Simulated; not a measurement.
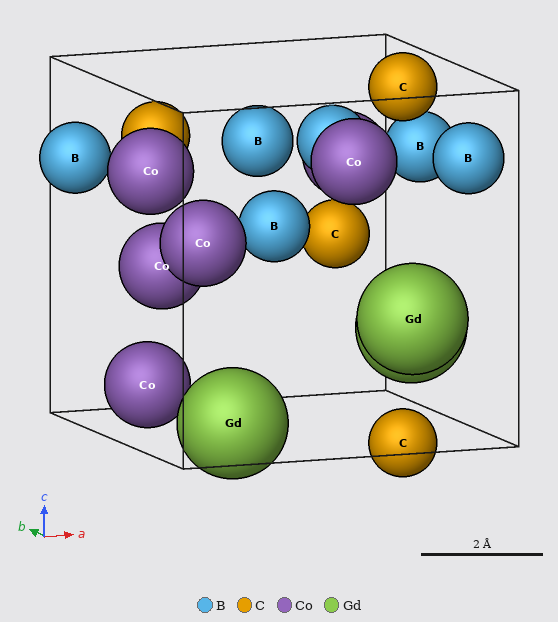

Fig. 1: The structure as given in the input (spheres-only view of the cell of the calculation, seen slightly off an axis). An atom can appear more than once, as a periodic image.

**Molecular dynamics, with input and output: GdCo$_{2}$B$_{2}$C (part 1 of 7)**

- system: GdCo$_{2}$B$_{2}$C (disordered cell, 18 atoms in the cell)
- method: DFT PBEsol, scalar-relativistic, plane waves, PAW, spin-polarised

The structure derives from a Materials Project entry. It belongs to a series of runs on one base structure; here: quench, thermostat set-point from 2760 to 300 K. Figures and captions count atoms from 1; the log counts them from 0 in places.

### Input file
```yaml
crystal:
  lattice:
    - [6.0158444123, 0.0, 0.0]
    - [0.0, 6.0158444123, 0.0]
    - [0.0, 0.0, 6.0158444123]
  atoms:
    - { symbol: B, position: [0.8976954985, 0.1210975874, 0.7972926199] }
    - { symbol: B, position: [0.6117438512, 0.4203716235, 0.8173173621] }
    - { symbol: B, position: [0.4278239972, 0.3957344708, 0.5922996341] }
    - { symbol: B, position: [0.4934273319, 0.6859027987, 0.7820163891] }
    - { symbol: B, position: [0.8829367268, 0.447339583, 0.7798156841] }
    - { symbol: B, position: [0.0505098228, 0.9391344437, 0.722669615] }
    - { symbol: C, position: [0.2946475094, 0.9508535957, 0.767322995] }
    - { symbol: C, position: [0.7549249292, 0.254448143, 0.9860875826] }
    - { symbol: C, position: [0.6520906019, 0.5024971155, 0.5405685946] }
    - { symbol: Co, position: [0.7757960763, 0.7382786227, 0.7188835369] }
    - { symbol: Co, position: [0.2773526958, 0.8585834045, 0.4171063998] }
    - { symbol: Co, position: [0.1388278925, 0.5954524686, 0.7332388954] }
    - { symbol: Co, position: [0.5411485214, 0.0818599784, 0.8167807391] }
    - { symbol: Co, position: [0.1477010673, 0.2233174486, 0.5895332153] }
    - { symbol: Co, position: [0.237160832, 0.8670160583, 0.0848531685] }
    - { symbol: Gd, position: [0.7202391783, 0.0940332966, 0.3614645275], spin: 7.49 }
    - { symbol: Gd, position: [0.2906259661, 0.3618966874, 0.0530943525], spin: 7.49 }
    - { symbol: Gd, position: [0.9242619085, 0.6182284732, 0.242329137], spin: 7.49 }
basis:
  ecutwfc: 420
kpoints:
  mp_grid: { grid: [1, 1, 1] }
hamiltonian:
  xc: pbesol
scf:
  occupations: { method: gaussian, width: 0.1 }
  lower_state_search: "off"
  convergence: { dr2_threshold: 1.0e-06 }
output:
  forces: true
  stress: true
  eigenvalues: true
  populations: true
magnetization:
  spin_polarized: true
md:
  timestep: 2.0
  n_steps: 240
  ensemble: nvt_langevin
  friction: 0.04
  temperature: 2760
  initial_velocities: maxwell_boltzmann
  seed: 197315
  temperature_schedule: [{ n_steps: 240, end_temperature: 300 }]
```

Hardware: 8 threads of Arm Neoverse V2, 24 GiB of memory available, shared host.

Launch command:
```bash
dft run input.yaml --threads 8 --pin off --max-ram 14336MiB --backend cpu --events-out ev --progress --plain --runs-dir out
```

### Output
```
Warning: md: disabling space-group detection — thermal motion breaks the input geometry's symmetry, so no spatial operation reduces the k-mesh or symmetrises the density; time reversal is kept, so that k and −k are solved as one point where they differ and the mesh holds both, and exact exchange and, on two spinor components, a DFT+U term hold to it where the run has them: on two components no moment then forms, and a state that bears one, which a typed moment (crystal.atoms[].spin; refused beside efield: under a hybrid functional) reaches, can lie lower, under hf by electronvolts; crystal.symmetry.detect: false (a key that needs symmetry detection or time reversal refuses this as the deck is read) with time_reversal: false beside it drops time reversal too
Warning: scf.convergence.dr2_threshold = 1e-6 eV is looser than this run's default, which is 1e-7 eV or tighter. The error in the forces grows as the threshold's square root, so leave the key out unless less accurate forces are enough
Warning: output.stress: scf.convergence.dr2_threshold = 1e-6 eV is looser than the 1.8e-9 eV advised for a printed stress (1e-10 eV for each atom of the cell: 18). What an SCF threshold leaves in a stress goes as its square root, and in the free energy as the threshold itself, and one threshold admits the most on a small cell: of the crystals measured, under no hybrid functional and no lock of the moments, on runs that ended without the residual-converged pass, on stresses that held no estimate of that error, the worst erred by over 100 MPa in a component at 1e-7 eV an atom and by under 5 at 1e-10. Set scf.convergence.dr2_threshold to 1.8e-9 eV or tighter. The threshold is an SCF's pass mark: one that does not reach it within its budget of iterations ends unconverged, or closes short of it on a stop that the run arms, and scf.convergence.dr2_threshold's page says what that costs each kind of run
Gd: projections on atomic orbitals take those of the free atom [Kr 4d10] 4f7 5s2 5p6 5d1 6s2, of charge +0.00 (hamiltonian.pseudopotentials.projection_atoms); the dataset's partial waves leave at most 2.5e-4 of an orbital's norm unspanned inside its sphere
Engine: dft, aarch64-unknown-linux-gnu
Pseudopotentials: kind: paw
Pseudopotential: B, paw, valence charge 3, recommended cutoff 420 eV (normal), B.paw
Pseudopotential: C, paw, valence charge 4, recommended cutoff 420 eV (normal), C.paw
Pseudopotential: Co, paw, valence charge 17, recommended cutoff 420 eV (normal), Co.paw
Pseudopotential: Gd, paw, valence charge 18, recommended cutoff 420 eV (normal), Gd.paw
Functional definition: PBEsol
  exchange = pbesol_x
  correlation = pbesol_c
Crystal: 18 atoms, lattice volume = 217.716 Å³
Basis set: ecut = 420 eV, 4337 PW (Γ), exchange–correlation on 90×90×90 points (8 copies of the dense FFT grid, shifted against one another)
Bands: 126, of which v1, the nominal top of the filled ones, is band 93 counted from 1 (92 counted from 0)
Symmetry: 1 space group operations
k-points: 1
Non-local potential: B, projectors of the file, l = 0: 2, l = 1: 2, l = 2: 1
Non-local potential: C, projectors of the file, l = 0: 2, l = 1: 2, l = 2: 1
Non-local potential: Co, projectors of the file, l = 0: 3, l = 1: 2, l = 2: 3, l = 3: 1
Non-local potential: Gd, projectors of the file, l = 0: 3, l = 1: 2, l = 2: 2, l = 3: 3
PAW form: soft (Blöchl's): semilocal exchange-correlation on the pseudo side does not see the compensation charge
PAW frozen core: B, regenerated for the run's functional, and the local potential with it (the file was generated under x = pbe(κ = 0.804, μ = 0.2195149727645171), c = pbe(β = 0.06672455060314922))
PAW frozen core: C, regenerated for the run's functional, and the local potential with it (the file was generated under x = pbe(κ = 0.804, μ = 0.2195149727645171), c = pbe(β = 0.06672455060314922))
PAW frozen core: Co, regenerated for the run's functional, and the local potential with it (the file was generated under x = pbe(κ = 0.804, μ = 0.2195149727645171), c = pbe(β = 0.06672455060314922))
PAW frozen core: Gd, regenerated for the run's functional, and the local potential with it (the file was generated under x = pbe(κ = 0.804, μ = 0.2195149727645171), c = pbe(β = 0.06672455060314922))
PAW one-centre angular grid: B, 110 points (default); XC on 64 Gauss nodes
PAW one-centre angular grid: C, 110 points (default); XC on 64 Gauss nodes
PAW one-centre angular grid: Co, 590 points (default); XC on 64 Gauss nodes
PAW one-centre angular grid: Gd, 590 points (default); XC on 64 Gauss nodes
Initial density: superposition of atomic densities (chi_scale 0.1, normalization cell, long waves kept (reshape's long-wave potential 0.11 eV rms))
Starting moments: Σ|m| = 22.47 μB on 3 of 18 sites
Initial wavefunctions: pseudopotential atomic-orbital guess
Functional: x = pbesol(κ = 0.804, μ = 0.12345679012345678), c = pbesol(β = 0.046)
SCF iter   1: F=—  HF=-59907.917184 eV  |F-HF|=—  |Δ(HF+E_count)|=         —  Δρ=5.36e-1 (↑2.99e-1 ↓5.36e-1)  dr2=1.72e3  dr2_m=6.03e1  M=5.000 μB ∫|m|=5.740 μB  β_m=0.03  ethr=3.10e-3  ⟨swp⟩=6.0  Hψ=927  notcnv=0
Mixer restart at iter 1: flushing history
preconditioner: auto → Kerker (q_TF=auto, 2.658 Å⁻¹)  [metal: Δε(μ)=0.037 eV  Ē_g=8.468 eV  σ=0.100 eV  W_gap=0.20  n_scr=80 (ndim 8)  ℏωp=28.9 eV  f_vac=0.000  D(μ)=35.64/eV (n_scr^D=618)]
spin=Collinear: Kerker preconditioning applied to the charge; magnetization (m = ρ↑ − ρ↓) channel mixes plain (no charge-response kernel on spin).
SCF iter   2: F=—  HF=-59889.989672 eV  |F-HF|=—  |Δ(HF+E_count)|=    1.79e1  Δρ=1.79e-1 (↑1.58e-1 ↓1.79e-1)  dr2=3.39e1  dr2_m=4.94e1  M=21.501 μB ∫|m|=22.631 μB  β_m=0.20  ethr=3.10e-3  ⟨swp⟩=3.5  Hψ=475  notcnv=0  defer=35
Mixer restart at iter 2: flushing history
SCF iter   3: F=—  HF=-59888.755295 eV  |F-HF|=—  |Δ(HF+E_count)|=    1.23e0  Δρ=1.46e-1 (↑1.25e-1 ↓1.46e-1)  dr2=1.79e1  dr2_m=3.34e1  M=21.340 μB ∫|m|=22.339 μB  β_m=0.31  ethr=3.10e-3  ⟨swp⟩=2.0  Hψ=318  notcnv=0  defer=33
Mixer restart at iter 3: flushing history
SCF iter   4: F=—  HF=-59887.202125 eV  |F-HF|=—  |Δ(HF+E_count)|=    1.55e0  Δρ=1.07e-1 (↑8.87e-2 ↓1.07e-1)  dr2=1.18e1  dr2_m=1.71e1  M=21.077 μB ∫|m|=22.002 μB  β_m=0.55  ethr=3.10e-3  ⟨swp⟩=2.0  Hψ=309  notcnv=0  defer=33
Mixer restart at iter 4: flushing history
SCF iter   5: F=—  HF=-59885.278506 eV  |F-HF|=—  |Δ(HF+E_count)|=    1.92e0  Δρ=5.61e-2 (↑4.62e-2 ↓5.61e-2)  dr2=8.28e0  dr2_m=4.01e0  M=20.756 μB ∫|m|=21.583 μB  β_m=1.00  ethr=3.10e-3  ⟨swp⟩=2.0  Hψ=424  notcnv=0  defer=33
SCF iter   6: F=—  HF=-59885.518005 eV  |F-HF|=—  |Δ(HF+E_count)|=   2.39e-1  Δρ=2.42e-2 (↑2.42e-2 ↓2.38e-2)  dr2=4.88e0  dr2_m=5.78e-2  M=20.625 μB ∫|m|=21.517 μB  β_m=0.30  ethr=3.10e-3  ⟨swp⟩=2.5  Hψ=413  notcnv=0  defer=33
Mixer restart at iter 6: flushing history
spin-set hold released at iteration 6 (site moments contracting): the magnetisation degrees of freedom join the quasi-Newton model from the next iteration; the mixer history was flushed
SCF iter   7: F=—  HF=-59889.960551 eV  |F-HF|=—  |Δ(HF+E_count)|=    4.44e0  Δρ=4.24e-2 (↑3.89e-2 ↓4.24e-2)  dr2=1.40e1  dr2_m=1.36e-1  M=20.724 μB ∫|m|=21.723 μB  β_m=0.53  ethr=2.63e-3  ⟨swp⟩=2.5  Hψ=369  notcnv=0  defer=33
SCF iter   8: F=—  HF=-59900.882070 eV  |F-HF|=—  |Δ(HF+E_count)|=    1.09e1  Δρ=2.20e-1 (↑1.87e-1 ↓2.20e-1)  dr2=3.37e2  dr2_m=6.93e0  M=18.087 μB ∫|m|=18.746 μB  β_m=0.21  ethr=2.63e-3  ⟨swp⟩=4.0  Hψ=663  notcnv=0  defer=28  recentre
SCF iter   9: F=—  HF=-59893.030838 eV  |F-HF|=—  |Δ(HF+E_count)|=    7.85e0  Δρ=4.14e-2 (↑4.05e-2 ↓4.14e-2)  dr2=1.23e1  dr2_m=2.42e-1  M=20.529 μB ∫|m|=22.061 μB  β_m=0.25  ethr=2.63e-3  ⟨swp⟩=6.0  Hψ=666  notcnv=0  defer=32
SCF iter  10: F=—  HF=-59893.544263 eV  |F-HF|=—  |Δ(HF+E_count)|=   5.13e-1  Δρ=2.94e-2 (↑1.55e-2 ↓2.94e-2)  dr2=4.44e0  dr2_m=2.19e-1  M=20.421 μB ∫|m|=22.170 μB  β_m=0.21  ethr=2.63e-3  ⟨swp⟩=2.0  Hψ=339  notcnv=0  defer=32
SCF iter  11: F=—  HF=-59893.407906 eV  |F-HF|=—  |Δ(HF+E_count)|=   1.36e-1  Δρ=2.27e-2 (↑1.83e-2 ↓2.27e-2)  dr2=2.93e0  dr2_m=2.46e-1  M=20.296 μB ∫|m|=22.277 μB  β_m=0.26  ethr=2.38e-3  ⟨swp⟩=3.5  Hψ=270  notcnv=0  defer=32
SCF iter  12: F=—  HF=-59893.275838 eV  |F-HF|=—  |Δ(HF+E_count)|=   1.32e-1  Δρ=2.11e-2 (↑1.30e-2 ↓2.11e-2)  dr2=2.06e0  dr2_m=2.09e-1  M=20.205 μB ∫|m|=22.379 μB  β_m=0.34  ethr=1.58e-3  ⟨swp⟩=3.0  Hψ=335  notcnv=0  defer=33
SCF iter  13: F=—  HF=-59893.241087 eV  |F-HF|=—  |Δ(HF+E_count)|=   3.48e-2  Δρ=2.17e-2 (↑2.17e-2 ↓1.79e-2)  dr2=2.42e0  dr2_m=2.56e-1  M=20.039 μB ∫|m|=22.615 μB  β_m=0.26  ethr=1.11e-3  ⟨swp⟩=3.0  Hψ=278  notcnv=0  defer=33
SCF iter  14: F=—  HF=-59893.176398 eV  |F-HF|=—  |Δ(HF+E_count)|=   6.47e-2  Δρ=1.25e-2 (↑1.25e-2 ↓1.18e-2)  dr2=7.91e-1  dr2_m=7.48e-2  M=19.924 μB ∫|m|=22.732 μB  β_m=0.06  ethr=1.11e-3  ⟨swp⟩=3.0  Hψ=397  notcnv=0  defer=33
SCF iter  15: F=—  HF=-59893.161001 eV  |F-HF|=—  |Δ(HF+E_count)|=   1.54e-2  Δρ=8.45e-3 (↑8.45e-3 ↓6.73e-3)  dr2=1.61e-1  dr2_m=7.14e-2  M=19.839 μB ∫|m|=22.857 μB  β_m=0.25  ethr=4.25e-4  ⟨swp⟩=2.5  Hψ=263  notcnv=0  defer=33
SCF iter  16: F=—  HF=-59893.161007 eV  |F-HF|=—  |Δ(HF+E_count)|=   6.09e-6  Δρ=9.11e-3 (↑5.03e-3 ↓9.11e-3)  dr2=1.65e-1  dr2_m=7.79e-2  M=19.876 μB ∫|m|=22.988 μB  β_m=0.28  ethr=8.66e-5  ⟨swp⟩=3.0  Hψ=446  notcnv=0  defer=33
SCF iter  17: F=—  HF=-59893.179925 eV  |F-HF|=—  |Δ(HF+E_count)|=   1.89e-2  Δρ=1.34e-2 (↑1.34e-2 ↓5.39e-3)  dr2=4.96e-1  dr2_m=9.32e-2  M=19.594 μB ∫|m|=23.412 μB  β_m=0.34  ethr=8.66e-5  ⟨swp⟩=3.0  Hψ=357  notcnv=0  defer=30
SCF iter  18: F=—  HF=-59893.230795 eV  |F-HF|=—  |Δ(HF+E_count)|=   5.09e-2  Δρ=1.35e-2 (↑1.21e-2 ↓1.35e-2)  dr2=1.12e0  dr2_m=5.93e-2  M=19.580 μB ∫|m|=23.660 μB  β_m=0.22  ethr=8.66e-5  ⟨swp⟩=2.5  Hψ=397  notcnv=0  defer=30
SCF iter  19: F=—  HF=-59893.212511 eV  |F-HF|=—  |Δ(HF+E_count)|=   1.83e-2  Δρ=1.25e-2 (↑1.25e-2 ↓7.08e-3)  dr2=6.02e-1  dr2_m=5.75e-2  M=19.422 μB ∫|m|=24.048 μB  β_m=0.23  ethr=8.66e-5  ⟨swp⟩=2.5  Hψ=490  notcnv=0  defer=30
SCF iter  20: F=—  HF=-59893.217265 eV  |F-HF|=—  |Δ(HF+E_count)|=   4.75e-3  Δρ=1.11e-2 (↑1.11e-2 ↓7.69e-3)  dr2=5.64e-1  dr2_m=3.58e-2  M=19.340 μB ∫|m|=24.159 μB  β_m=0.20  ethr=8.66e-5  ⟨swp⟩=2.5  Hψ=317  notcnv=0  defer=30
SCF iter  21: F=—  HF=-59893.202094 eV  |F-HF|=—  |Δ(HF+E_count)|=   1.52e-2  Δρ=4.60e-3 (↑2.54e-3 ↓4.60e-3)  dr2=5.91e-2  dr2_m=9.89e-3  M=19.413 μB ∫|m|=24.162 μB  β_m=0.25  ethr=8.66e-5  ⟨swp⟩=2.0  Hψ=317  notcnv=0  defer=30
SCF iter  22: F=—  HF=-59893.205048 eV  |F-HF|=—  |Δ(HF+E_count)|=   2.95e-3  Δρ=6.36e-3 (↑6.36e-3 ↓2.35e-3)  dr2=1.01e-1  dr2_m=2.40e-2  M=19.339 μB ∫|m|=24.249 μB  β_m=0.19  ethr=3.18e-5  ⟨swp⟩=2.0  Hψ=262  notcnv=0  defer=30
SCF iter  23: F=—  HF=-59893.206446 eV  |F-HF|=—  |Δ(HF+E_count)|=   1.40e-3  Δρ=2.86e-3 (↑2.85e-3 ↓2.86e-3)  dr2=3.14e-2  dr2_m=7.90e-3  M=19.367 μB ∫|m|=24.323 μB  β_m=0.40  ethr=3.18e-5  ⟨swp⟩=1.5  Hψ=267  notcnv=0  defer=30
SCF iter  24: F=—  HF=-59893.211644 eV  |F-HF|=—  |Δ(HF+E_count)|=   5.20e-3  Δρ=3.34e-3 (↑3.34e-3 ↓3.28e-3)  dr2=6.99e-2  dr2_m=3.92e-3  M=19.330 μB ∫|m|=24.466 μB  β_m=0.35  ethr=1.69e-5  ⟨swp⟩=2.0  Hψ=327  notcnv=0  defer=30
SCF iter  25: F=—  HF=-59893.213503 eV  |F-HF|=—  |Δ(HF+E_count)|=   1.86e-3  Δρ=5.86e-3 (↑5.86e-3 ↓2.85e-3)  dr2=1.16e-1  dr2_m=1.09e-2  M=19.318 μB ∫|m|=24.426 μB  β_m=0.28  ethr=1.69e-5  ⟨swp⟩=2.0  Hψ=364  notcnv=0  defer=30
SCF iter  26: F=—  HF=-59893.210894 eV  |F-HF|=—  |Δ(HF+E_count)|=   2.61e-3  Δρ=2.44e-3 (↑2.29e-3 ↓2.44e-3)  dr2=2.61e-2  dr2_m=3.69e-3  M=19.347 μB ∫|m|=24.483 μB  β_m=0.42  ethr=1.69e-5  ⟨swp⟩=1.5  Hψ=250  notcnv=0  defer=30
SCF iter  27: F=—  HF=-59893.212424 eV  |F-HF|=—  |Δ(HF+E_count)|=   1.53e-3  Δρ=3.69e-3 (↑3.69e-3 ↓2.34e-3)  dr2=5.54e-2  dr2_m=4.47e-3  M=19.341 μB ∫|m|=24.527 μB  β_m=0.47  ethr=1.40e-5  ⟨swp⟩=2.0  Hψ=268  notcnv=0  defer=30
SCF iter  28: F=—  HF=-59893.215114 eV  |F-HF|=—  |Δ(HF+E_count)|=   2.69e-3  Δρ=5.25e-3 (↑5.25e-3 ↓3.11e-3)  dr2=1.24e-1  dr2_m=5.72e-3  M=19.305 μB ∫|m|=24.571 μB  β_m=0.26  ethr=1.40e-5  ⟨swp⟩=2.0  Hψ=317  notcnv=0  defer=30
SCF iter  29: F=—  HF=-59893.211281 eV  |F-HF|=—  |Δ(HF+E_count)|=   3.83e-3  Δρ=1.79e-3 (↑1.79e-3 ↓1.25e-3)  dr2=1.13e-2  dr2_m=2.18e-3  M=19.365 μB ∫|m|=24.568 μB  β_m=0.32  ethr=1.40e-5  ⟨swp⟩=2.0  Hψ=285  notcnv=0  defer=30
SCF iter  30: F=—  HF=-59893.211450 eV  |F-HF|=—  |Δ(HF+E_count)|=   1.69e-4  Δρ=1.60e-3 (↑1.18e-3 ↓1.60e-3)  dr2=9.94e-3  dr2_m=1.56e-3  M=19.394 μB ∫|m|=24.615 μB  β_m=0.33  ethr=6.10e-6  ⟨swp⟩=2.0  Hψ=271  notcnv=0  defer=30
SCF iter  31: F=—  HF=-59893.211396 eV  |F-HF|=—  |Δ(HF+E_count)|=   5.41e-5  Δρ=1.36e-3 (↑1.36e-3 ↓5.26e-4)  dr2=2.51e-3  dr2_m=1.30e-3  M=19.408 μB ∫|m|=24.598 μB  β_m=0.56  ethr=5.34e-6  ⟨swp⟩=2.0  Hψ=244  notcnv=0  defer=30
SCF iter  32: F=—  HF=-59893.212675 eV  |F-HF|=—  |Δ(HF+E_count)|=   1.28e-3  Δρ=2.45e-3 (↑2.45e-3 ↓1.40e-3)  dr2=2.54e-2  dr2_m=1.21e-3  M=19.436 μB ∫|m|=24.594 μB  β_m=0.25  ethr=1.35e-6  ⟨swp⟩=2.0  Hψ=287  notcnv=0  defer=30  recentre
SCF iter  33: F=—  HF=-59893.211693 eV  |F-HF|=—  |Δ(HF+E_count)|=   9.82e-4  Δρ=1.19e-3 (↑1.19e-3 ↓7.00e-4)  dr2=2.82e-3  dr2_m=1.11e-3  M=19.452 μB ∫|m|=24.577 μB  β_m=0.27  ethr=1.35e-6  ⟨swp⟩=2.0  Hψ=423  notcnv=0  defer=30
SCF iter  34: F=—  HF=-59893.212253 eV  |F-HF|=—  |Δ(HF+E_count)|=   5.60e-4  Δρ=1.37e-3 (↑1.37e-3 ↓9.38e-4)  dr2=6.62e-3  dr2_m=1.03e-3  M=19.495 μB ∫|m|=24.582 μB  β_m=0.34  ethr=1.35e-6  ⟨swp⟩=2.0  Hψ=284  notcnv=0  defer=30
SCF iter  35: F=—  HF=-59893.213082 eV  |F-HF|=—  |Δ(HF+E_count)|=   8.29e-4  Δρ=2.21e-3 (↑2.21e-3 ↓1.14e-3)  dr2=1.85e-2  dr2_m=1.07e-3  M=19.550 μB ∫|m|=24.569 μB  β_m=0.11  ethr=1.35e-6  ⟨swp⟩=2.0  Hψ=404  notcnv=0  defer=30  recentre
SCF iter  36: F=—  HF=-59893.212469 eV  |F-HF|=—  |Δ(HF+E_count)|=   6.12e-4  Δρ=6.11e-4 (↑6.11e-4 ↓5.83e-4)  dr2=4.75e-4  dr2_m=6.07e-4  M=19.558 μB ∫|m|=24.593 μB  β_m=0.23  ethr=1.35e-6  ⟨swp⟩=2.0  Hψ=284  notcnv=0  defer=30
SCF iter  37: F=—  HF=-59893.212891 eV  |F-HF|=—  |Δ(HF+E_count)|=   4.22e-4  Δρ=5.84e-4 (↑5.84e-4 ↓4.91e-4)  dr2=3.59e-4  dr2_m=5.05e-4  M=19.586 μB ∫|m|=24.607 μB  β_m=0.52  ethr=2.55e-7  ⟨swp⟩=2.0  Hψ=293  notcnv=0  defer=30
SCF iter  38: F=—  HF=-59893.213594 eV  |F-HF|=—  |Δ(HF+E_count)|=   7.03e-4  Δρ=1.08e-3 (↑6.04e-4 ↓1.08e-3)  dr2=4.56e-3  dr2_m=3.54e-4  M=19.653 μB ∫|m|=24.645 μB  β_m=0.13  ethr=1.93e-7  ⟨swp⟩=2.5  Hψ=441  notcnv=0  defer=30  recentre
SCF iter  39: F=—  HF=-59893.213225 eV  |F-HF|=—  |Δ(HF+E_count)|=   3.69e-4  Δρ=4.73e-4 (↑4.37e-4 ↓4.73e-4)  dr2=2.32e-4  dr2_m=3.64e-4  M=19.623 μB ∫|m|=24.638 μB  β_m=0.57  ethr=1.93e-7  ⟨swp⟩=2.0  Hψ=406  notcnv=0  defer=30
SCF iter  40: F=—  HF=-59893.213730 eV  |F-HF|=—  |Δ(HF+E_count)|=   5.05e-4  Δρ=5.30e-4 (↑5.30e-4 ↓3.64e-4)  dr2=1.26e-3  dr2_m=1.35e-4  M=19.713 μB ∫|m|=24.696 μB  β_m=0.75  ethr=1.25e-7  ⟨swp⟩=2.5  Hψ=419  notcnv=0  defer=30
SCF iter  41: F=—  HF=-59893.213926 eV  |F-HF|=—  |Δ(HF+E_count)|=   1.96e-4  Δρ=1.03e-3 (↑1.03e-3 ↓7.31e-4)  dr2=5.39e-3  dr2_m=2.23e-4  M=19.759 μB ∫|m|=24.714 μB  β_m=0.61  ethr=1.25e-7  ⟨swp⟩=2.0  Hψ=410  notcnv=0  defer=30  recentre
SCF iter  42: F=—  HF=-59893.213803 eV  |F-HF|=—  |Δ(HF+E_count)|=   1.23e-4  Δρ=7.34e-4 (↑7.34e-4 ↓3.79e-4)  dr2=2.14e-3  dr2_m=1.39e-4  M=19.720 μB ∫|m|=24.691 μB  β_m=0.47  ethr=1.25e-7  ⟨swp⟩=2.0  Hψ=408  notcnv=0  defer=30
```

Cost: the PBEsol dynamics run behind this (18 atoms in its input) needed 9.7 min on 8 threads of Arm Neoverse V2. The machine was shared, and the program was a development build.
